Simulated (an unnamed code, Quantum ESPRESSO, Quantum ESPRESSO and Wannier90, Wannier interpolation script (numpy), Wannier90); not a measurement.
## Spin Hall response of ZrTi

Wanted: a Wannier model of ZrTi with spin–orbit coupling and its spin Hall conductivity.

Program: Quantum ESPRESSO and Wannier90. Level of theory: PBE, plane waves, spinors with spin–orbit coupling; Wannier interpolation. Results are calculated unless marked as measured.

### Step 1. Set-up

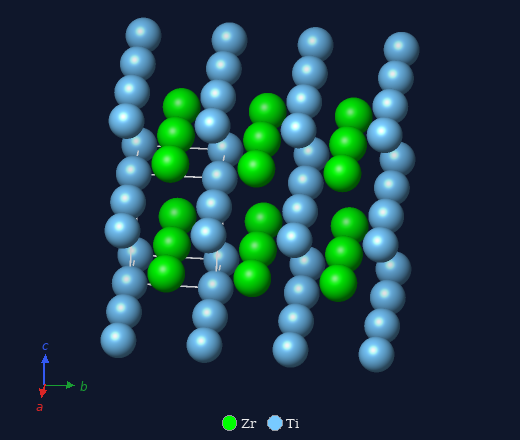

The starting structure, seen slightly off an axis (zirconium green, titanium blue). 3×3×2 cells are drawn. Some periodic images of atoms are drawn too.

The cell is taken from the Materials Project. The cell comes from a database of computed structures and need not be a phase that has been made.

### Step 2. Self-consistent run

A spin Hall current needs spin–orbit coupling here, so the states are spinors from the start. The run fixes the density and the energy scale for the windows of the Wannier step.

scf.in reads:

```
&control
  calculation = 'scf', prefix = 'w', outdir = './tmp', pseudo_dir = './pseudo'
/
&system
  ibrav = 0, nat = 2, ntyp = 2
  ecutwfc = 57
  occupations = 'smearing', smearing = 'fd', degauss = 0.003675
  nbnd = 55
  noncolin = .true., lspinorb = .true.
/
&electrons
  conv_thr = 1e-09, mixing_beta = 0.4, mixing_mode = 'plain', electron_maxstep = 100
/
CELL_PARAMETERS angstrom
 3.11193500 0.00000000 0.00000000
 0.00000000 3.11193500 0.00000000
 0.00000000 0.00000000 4.19776500
ATOMIC_SPECIES
 Zr 1.0 Zr.upf
 Ti 1.0 Ti.upf
ATOMIC_POSITIONS crystal
 Zr 0.50000000 0.50000000 0.50000000
 Ti 0.00000000 0.00000000 0.00000000
K_POINTS automatic
 9 9 6 0 0 0
```

Launch:

```
OMP_NUM_THREADS=1 mpirun -n 2 pw.x -nk 2 -in scf.in > scf.out
```

The program printed:

```text
[excerpt: banner, timings and solver notes left out]
Program PWSCF v.7.5 starts
     bravais-lattice index     =            0
     lattice parameter (alat)  =       5.8807  a.u.
     unit-cell volume          =     274.3316 (a.u.)^3
     number of atoms/cell      =            2
     number of atomic types    =            2
     number of electrons       =        24.00
     number of Kohn-Sham states=           55
     kinetic-energy cutoff     =      57.0000  Ry
     charge density cutoff     =     228.0000  Ry
     scf convergence threshold =      1.0E-09
     mixing beta               =       0.4000
     number of iterations used =            8  plain     mixing
     Exchange-correlation= PBE
                           (   1   4   3   4   0   0   0)
     Non magnetic calculation with spin-orbit
     celldm(1)=   5.880705  celldm(2)=   0.000000  celldm(3)=   0.000000
     celldm(4)=   0.000000  celldm(5)=   0.000000  celldm(6)=   0.000000
     crystal axes: (cart. coord. in units of alat)
               a(1) = (   1.000000   0.000000   0.000000 )
               a(2) = (   0.000000   1.000000   0.000000 )
               a(3) = (   0.000000   0.000000   1.348924 )
     reciprocal axes: (cart. coord. in units 2 pi/alat)
               b(1) = (  1.000000  0.000000  0.000000 )
               b(2) = (  0.000000  1.000000  0.000000 )
               b(3) = (  0.000000  0.000000  0.741331 )
     PseudoPot. # 1 for Zr read from file:
     ./pseudo/Zr.upf
     Pseudo is Norm-conserving + core correction, Zval = 12.0
     Generated using ONCVPSP code by D. R. Hamann
     PseudoPot. # 2 for Ti read from file:
     ./pseudo/Ti.upf
     Pseudo is Norm-conserving + core correction, Zval = 12.0
     Generated using ONCVPSP code by D. R. Hamann
     atomic species   valence    mass     pseudopotential
     Zr               12.00     1.00000     Zr( 1.00)
     Ti               12.00     1.00000     Ti( 1.00)
     16 Sym. Ops., with inversion, found
   Cartesian axes
     site n.     atom                  positions (alat units)
         1        Zr     tau(   1) = (   0.5000000   0.5000000   0.6744622  )
         2        Ti     tau(   2) = (   0.0000000   0.0000000   0.0000000  )
     number of k points=    60  Fermi-Dirac smearing, width (Ry)=  0.0037
                       cart. coord. in units 2pi/alat
        k(    1) = (   0.0000000   0.0000000   0.0000000), wk =   0.0020576
        k(    2) = (   0.0000000   0.0000000   0.1235552), wk =   0.0041152
[... cut ...]
   -19.2756 -19.2756 -14.0414 -14.0414 -12.4376 -12.4376 -12.1582 -12.1582
    10.8141  10.8141  11.6120  11.6120  12.0292  12.0292  12.0499  12.0499
    15.1877  15.1877  15.2621  15.2621  16.6415  16.6415  16.8958  16.8958
    18.0995  18.0995  18.9956  18.9956  19.0875  19.0875  20.2656  20.2656
    22.5218  22.5218  24.0219  24.0219  24.5130  24.5130  24.8149  24.8149
    26.0816  26.0816  26.6396  26.6396  32.0581  32.0581  32.8676
          k = 0.4444 0.4444 0.2471 (  1997 PWs)   bands (ev):
   -43.1840 -43.1840 -34.5402 -34.5402 -19.9583 -19.9583 -19.3286 -19.3286
   -19.2780 -19.2780 -14.0495 -14.0495 -12.4433 -12.4433 -12.1735 -12.1735
    11.3397  11.3397  12.2848  12.2848  12.4133  12.4133  12.4385  12.4385
    14.1273  14.1273  14.2531  14.2531  15.8612  15.8612  16.7742  16.7742
    17.5297  17.5297  19.4067  19.4067  20.5161  20.5161  21.4981  21.4981
    21.7384  21.7384  22.9591  22.9591  24.2164  24.2164  24.3289  24.3289
    25.9935  25.9935  26.9900  26.9900  32.1028  32.1028  32.6964
          k = 0.4444 0.4444-0.3707 (  1996 PWs)   bands (ev):
   -43.1839 -43.1839 -34.5399 -34.5399 -19.9582 -19.9582 -19.3271 -19.3271
   -19.2792 -19.2792 -14.0536 -14.0536 -12.4462 -12.4462 -12.1813 -12.1813
    11.7046  11.7046  12.7123  12.7123  12.7700  12.7700  12.8621  12.8621
    13.4898  13.4898  13.5949  13.5949  15.3826  15.3826  16.7545  16.7545
    17.1050  17.1050  19.4685  19.4685  21.4309  21.4309  21.4638  21.4638
    22.2579  22.2579  22.7496  22.7496  23.3427  23.3427  24.3910  24.3910
    25.6733  25.6733  27.0914  27.0914  32.2699  32.2699  32.7324
     the Fermi energy is    13.7081 ev
!    total energy              =    -219.91345590 Ry
     estimated scf accuracy    <          5.8E-10 Ry
     smearing contrib. (-TS)   =      -0.00225117 Ry
     internal energy E=F+TS    =    -219.91120474 Ry
     The total energy is F=E-TS. E is the sum of the following terms:
     one-electron contribution =     -59.80100581 Ry
     hartree contribution      =      38.65774347 Ry
     xc contribution           =     -37.47850764 Ry
     ewald contribution        =    -161.28943476 Ry
     convergence has been achieved in   9 iterations
     XML data file, charge density, pseudopotentials, collected wavefunctions
     Called by init_run:
     Called by electrons:
     Called by c_bands:
     Called by *egterg:
     Called by h_psi:
                                        0.00s GPU  (    1044 calls)
     General routines
     Parallel routines
=------------------------------------------------------------------------------=
   JOB DONE.
=------------------------------------------------------------------------------=
=------------------------------------------------------------------------------=
   JOB DONE.
=------------------------------------------------------------------------------=
```

Run time: 74 s. Hardware: 2 MPI ranks of Arm Neoverse V2, shared host; 2.5 min of CPU time.

This step gave:

```yaml
fermi_energy: 13.71 eV
```

The run, held to time reversal, converged; its Fermi energy lies at 13.71 eV on this program's zero.

### Step 3. Reference path

A path that lies mostly off the mesh serves as the test of the interpolation.

bands.in reads:

```
&control
  calculation = 'bands', prefix = 'w', outdir = './tmp', pseudo_dir = './pseudo', verbosity = 'low'
/
&system
  ibrav = 0, nat = 2, ntyp = 2
  ecutwfc = 57
  occupations = 'smearing', smearing = 'fd', degauss = 0.003675
  nbnd = 55
  noncolin = .true., lspinorb = .true.
/
&electrons
  conv_thr = 1e-09, mixing_beta = 0.4, mixing_mode = 'plain', electron_maxstep = 100, diago_full_acc = .true.
/
CELL_PARAMETERS angstrom
 3.11193500 0.00000000 0.00000000
 0.00000000 3.11193500 0.00000000
 0.00000000 0.00000000 4.19776500
ATOMIC_SPECIES
 Zr 1.0 Zr.upf
 Ti 1.0 Ti.upf
ATOMIC_POSITIONS crystal
 Zr 0.50000000 0.50000000 0.50000000
 Ti 0.00000000 0.00000000 0.00000000
K_POINTS crystal_b
6
 0.00000000 0.00000000 0.00000000 10
 0.00000000 0.50000000 0.00000000 10
 0.50000000 0.50000000 0.00000000 10
 0.00000000 0.00000000 0.00000000 10
 0.00000000 0.00000000 0.50000000 10
 0.00000000 0.50000000 0.50000000 10
```

Launch:

```
OMP_NUM_THREADS=1 mpirun -n 2 pw.x -nk 2 -in bands.in > bands.out
```

The program printed:

```text
[excerpt: banner, timings and solver notes left out]
[banner, memory and clock lines left out]
     bravais-lattice index     =            0
     lattice parameter (alat)  =       5.8807  a.u.
     unit-cell volume          =     274.3316 (a.u.)^3
     number of atoms/cell      =            2
     number of atomic types    =            2
     number of electrons       =        24.00
     number of Kohn-Sham states=           55
     kinetic-energy cutoff     =      57.0000  Ry
     charge density cutoff     =     228.0000  Ry
     Exchange-correlation= PBE
[...]
-43.2001 -43.2001 -34.6022 -34.6022 -19.9308 -19.9308 -19.3281 -19.3281
   -19.1939 -19.1939 -13.9324 -13.9324 -12.3389 -12.3389 -11.9052 -11.9052
    10.6418  10.6418  11.1947  11.1947  14.1677  14.1677  14.2198  14.2198
    14.3593  14.3593  14.5057  14.5057  14.8610  14.8610  14.8983  14.8983
    16.8948  16.8948  17.9031  17.9031  18.5560  18.5560  18.6347  18.6347
    22.8529  22.8529  23.0749  23.0749  25.7008  25.7008  25.7760  25.7760
    28.9275  28.9275  29.8325  29.8325  31.7559  31.7559  32.4057
     XML data file, pseudopotentials, collected wavefunctions
                                        0.00s GPU  (     983 calls)
                                        0.00s GPU  (     983 calls)
```

Wall time 48 s (2 MPI ranks).

### Step 4. Non-self-consistent run

This interface needs every point of a uniform mesh, without symmetry, and many empty states for the outer window.

nscf.in reads:

```
&control
  calculation = 'nscf', prefix = 'w', outdir = './tmp', pseudo_dir = './pseudo', verbosity = 'low'
/
&system
  ibrav = 0, nat = 2, ntyp = 2
  ecutwfc = 57
  occupations = 'smearing', smearing = 'fd', degauss = 0.003675
  nbnd = 90
  noncolin = .true., lspinorb = .true.
  nosym = .true., noinv = .true.
/
&electrons
  conv_thr = 1e-09, mixing_beta = 0.4, mixing_mode = 'plain', electron_maxstep = 100, diago_full_acc = .true.
/
CELL_PARAMETERS angstrom
 3.11193500 0.00000000 0.00000000
 0.00000000 3.11193500 0.00000000
 0.00000000 0.00000000 4.19776500
ATOMIC_SPECIES
 Zr 1.0 Zr.upf
 Ti 1.0 Ti.upf
ATOMIC_POSITIONS crystal
 Zr 0.50000000 0.50000000 0.50000000
 Ti 0.00000000 0.00000000 0.00000000
K_POINTS crystal
75
 0.0000000000 0.0000000000 0.0000000000 0.01333333
 0.0000000000 0.0000000000 0.3333333333 0.01333333
 0.0000000000 0.0000000000 0.6666666667 0.01333333
 ... (the rest of the uniform mesh)
```

Launch:

```
OMP_NUM_THREADS=1 mpirun -n 2 pw.x -nk 2 -in nscf.in > nscf.out
```

The program printed:

```text
[excerpt: banner, timings and solver notes left out]
[banner, memory and clock lines left out]
     bravais-lattice index     =            0
     lattice parameter (alat)  =       5.8807  a.u.
     unit-cell volume          =     274.3316 (a.u.)^3
     number of atoms/cell      =            2
     number of atomic types    =            2
     number of electrons       =        24.00
     number of Kohn-Sham states=           90
     kinetic-energy cutoff     =      57.0000  Ry
     charge density cutoff     =     228.0000  Ry
[...]
33.0444  33.0444  34.9799  34.9799  37.3912  37.3912  37.9260  37.9260
    38.1557  38.1557  38.9997  38.9997  39.3179  39.3179  41.2458  41.2458
    41.8431  41.8431  44.7956  44.7956  45.1430  45.1430  46.0525  46.0525
    46.1465  46.1465  48.5926  48.5926  49.3303  49.3303  50.5709  50.5709
    51.2535  51.2535
     the Fermi energy is    13.7032 ev
     (compare with:    13.7081 eV, computed in scf)
     XML data file, pseudopotentials, collected wavefunctions
                                        0.00s GPU  (    1344 calls)
                                        0.00s GPU  (    1344 calls)
```

Wall time 2.5 min (2 MPI ranks); 5 min of CPU time.

### Step 5. Overlaps, projections and spin matrices

Overlaps between neighbouring points give spreads and the position operator; the spin matrices serve the spin current.

pw2wan.in reads:

```
&inputpp
  outdir = './tmp', prefix = 'w', seedname = 'w'
  write_mmn = .true., write_amn = .true., write_spn = .true., spn_formatted = .true.
/
```

Launch:

```
OMP_NUM_THREADS=1 mpirun -n 2 pw2wannier90.x -in pw2wan.in > pw2wannier90.out
```

The program printed:

```text
[excerpt: banner, timings and solver notes left out]
[banner, memory and clock lines left out]
     Reading nscf_save data
     ./tmp/w.save/
     IMPORTANT: XC functional enforced from input :
     Exchange-correlation= PBE
                           (   1   4   3   4   0   0   0)
     Any further DFT definition will be discarded
     Please, verify this is what you really want
     Reading collected, re-writing distributed wavefunctions
      Spin CASE ( non-collinear )
  Wannier mode is: standalone
  -----------------
  *** Reading nnkp
  -----------------
[...]
0.500000    0.500000    0.674462  1  1  1    1.000000
[... cut ...]
  *** Compute  A projections
  Number of local k points =       75
  AMN calculated
  ---------------
  *** Compute  M
  ---------------
  Number of local k points =       75
  MMN calculated
  ------------------
  *** Compute  Spin
  ------------------
  Number of local k points =       75
  SPIN calculated
  *** Orbital terms are not computed
  *** SHC terms are not computed
  ----------------
  *** Write bands
  ----------------
  *** Plot info is not printed
  *** Parity info is not printed
  ------------
  *** Stop pp
  ------------
     Internal routines:
     Internal routines:
```

Wall time 35 s (2 MPI ranks).

### Step 6. Wannier90

Wannier90 first disentangles the subspace, then fixes the gauge.

w.win reads:

```
num_wann = 36
num_bands = 74
exclude_bands = 1-16
dis_win_max = 48.58
dis_froz_max = 16.71
dis_num_iter = 200
dis_conv_tol = 1e-7
dis_mix_ratio = 0.8
num_iter = 200
conv_tol = 1e-6
conv_window = 4
num_print_cycles = 50
guiding_centres = true
spinors = true
spn_formatted = true
write_u_matrices = true
begin projections
f=0.500000,0.500000,0.500000:s;p;d
f=0.000000,0.000000,0.000000:s;p;d
end projections
begin unit_cell_cart
ang
 3.11193500 0.00000000 0.00000000
 0.00000000 3.11193500 0.00000000
 0.00000000 0.00000000 4.19776500
end unit_cell_cart
begin atoms_frac
Zr 0.50000000 0.50000000 0.50000000
Ti 0.00000000 0.00000000 0.00000000
end atoms_frac
mp_grid = 5 5 3
begin kpoints
 0.0000000000 0.0000000000 0.0000000000
 0.0000000000 0.0000000000 0.3333333333
 0.0000000000 0.0000000000 0.6666666667
 ... (the rest of the uniform mesh)
end kpoints
```

Launch:

```
OMP_NUM_THREADS=1 mpirun -n 2 wannier90.x w > wannier90.out
```

The program printed:

```text
[excerpt: banners, tables of k-points and intermediate centres left out]
                                    SYSTEM
                                    ------
                              Lattice Vectors (Ang)
                    a_1     3.111935   0.000000   0.000000
                    a_2     0.000000   3.111935   0.000000
                    a_3     0.000000   0.000000   4.197765
                   Unit Cell Volume:      40.65174  (Ang^3)
                        Reciprocal-Space Vectors (Ang^-1)
                    b_1     2.019061   0.000000   0.000000
                    b_2     0.000000   2.019061   0.000000
                    b_3     0.000000   0.000000   1.496793
 *----------------------------------------------------------------------------*
 |   Site       Fractional Coordinate          Cartesian Coordinate (Ang)     |
 +----------------------------------------------------------------------------+
 | zr   1   0.50000   0.50000   0.50000   |    1.55597   1.55597   2.09888    |
 | ti   1   0.00000   0.00000   0.00000   |    0.00000   0.00000   0.00000    |
 *----------------------------------------------------------------------------*
                                ------------
                                K-POINT GRID
                                ------------
             Grid size =  5 x  5 x  3      Total points =   75
 *---------------------------------- MAIN ------------------------------------*
 |  Number of Wannier Functions               :                36             |
 |  Number of Objective Wannier Functions     :                36             |
 |  Number of input Bloch states              :                74             |
[... cut ...]
  WF centre and spread    4  (  1.555959,  1.555951,  3.113110 )     1.29245086
  WF centre and spread    5  (  1.556015,  1.555980,  2.098877 )     1.22951432
  WF centre and spread    6  (  0.891631,  0.891763,  2.098872 )     1.46745493
  WF centre and spread    7  (  0.891683,  0.891744,  2.098763 )     1.46753817
  WF centre and spread    8  (  0.891657,  2.220199,  2.098890 )     1.46769946
  WF centre and spread    9  (  1.556040,  1.555948,  1.084636 )     1.29255823
  WF centre and spread   10  (  2.220152,  2.220323,  2.098904 )     1.46696761
  WF centre and spread   11  ( -6.228927, -6.223938, -4.193982 )     0.84316412
  WF centre and spread   12  ( -6.232350, -6.223834, -4.199956 )     0.84323658
  WF centre and spread   13  ( -6.223879, -6.223613, -4.192750 )     0.84304929
  WF centre and spread   14  ( -6.223862, -6.221416, -4.203553 )     0.84308020
  WF centre and spread   15  (  0.891685,  2.220267,  2.098736 )     1.46707106
  WF centre and spread   16  (  1.556001,  1.555940,  2.098883 )     1.23046704
  WF centre and spread   17  (  2.220136,  0.891633,  2.099037 )     1.46728903
  WF centre and spread   18  (  2.220217,  0.891681,  2.098887 )     1.46671511
  WF centre and spread   19  ( -0.012872, -0.749153, -0.003689 )     1.23593498
  WF centre and spread   20  (  0.005012,  0.751002, -0.000440 )     1.23680449
  WF centre and spread   21  (  0.002554,  0.000305,  0.717337 )     1.33199665
  WF centre and spread   22  (  0.014964, -0.007363, -0.716681 )     1.33153415
  WF centre and spread   23  (  0.020812,  0.748534, -0.004526 )     1.23580627
  WF centre and spread   24  ( -0.753915, -0.006106, -0.005831 )     1.23866941
  WF centre and spread   25  ( -0.751516,  0.017003, -0.004479 )     1.23745711
  WF centre and spread   26  (  0.010154, -0.747030,  0.009842 )     1.23457865
  WF centre and spread   27  (  0.004615, -0.000558, -0.711367 )     1.32730554
  WF centre and spread   28  ( -0.002813,  0.003720,  0.711779 )     1.32761729
  WF centre and spread   29  (  7.779831, -7.779837,  6.296603 )     1.13102489
  WF centre and spread   30  (  7.779827,  7.779835,  6.296640 )     1.12954480
  WF centre and spread   31  ( -7.779836, -7.779842, -6.296645 )     1.12956284
  WF centre and spread   32  ( -7.779833, -7.779834, -6.296651 )     1.12965386
  WF centre and spread   33  (  0.746250, -0.016217, -0.001719 )     1.23432253
  WF centre and spread   34  (  0.744230, -0.000707,  0.008983 )     1.23291087
  WF centre and spread   35  ( -0.004896, -0.000154, -0.000019 )     0.77593640
  WF centre and spread   36  ( -0.009333,  0.004085,  0.000061 )     0.77612501
  Sum of centres and spreads ( -3.112459,-18.671515, 12.593345 )    44.01696321
         Spreads (Ang^2)       Omega I      =    36.070103296
        ================       Omega D      =     0.007586802
                               Omega OD     =     7.939273174
    Final Spread (Ang^2)       Omega Total  =    44.016963272
 Writing checkpoint file w.chk... done
 *---------------------------------------------------------------------------*
 |                               PLOTTING                                    |
 *---------------------------------------------------------------------------*
 *===========================================================================*
 *===========================================================================*
 All done: wannier90 exiting
```

Hardware: 2 MPI ranks.

This step gave:

| Property | Result |
| --- | --- |
| gauge-invariant spread | 36.07 Å² |
| diagonal spread | 0.007587 Å² |
| off-diagonal spread | 7.939 Å² |
| total spread | 44.02 Å² |

(Part 1 of 3 ends here.)

[Logs and program files are shortened in this print: banners, set-up blocks, solver, clock and traceback lines can be left out without a mark of their own.]

[Logs are printed without paths, hosts, clocks, repeated set-up lines and the standing remarks that a program may print on its own settings, such as how far it seeks lower states.]

[Hosts, paths, dates, database ids (printed as entryN), source tags and the programs' standing remarks are cut or masked in the printed files.]

[Where a cell is said to come from a database of computed structures, the database is the Materials Project.]

[Lattice constants of own cells that a recipe calls measured were typed without a cited source.]
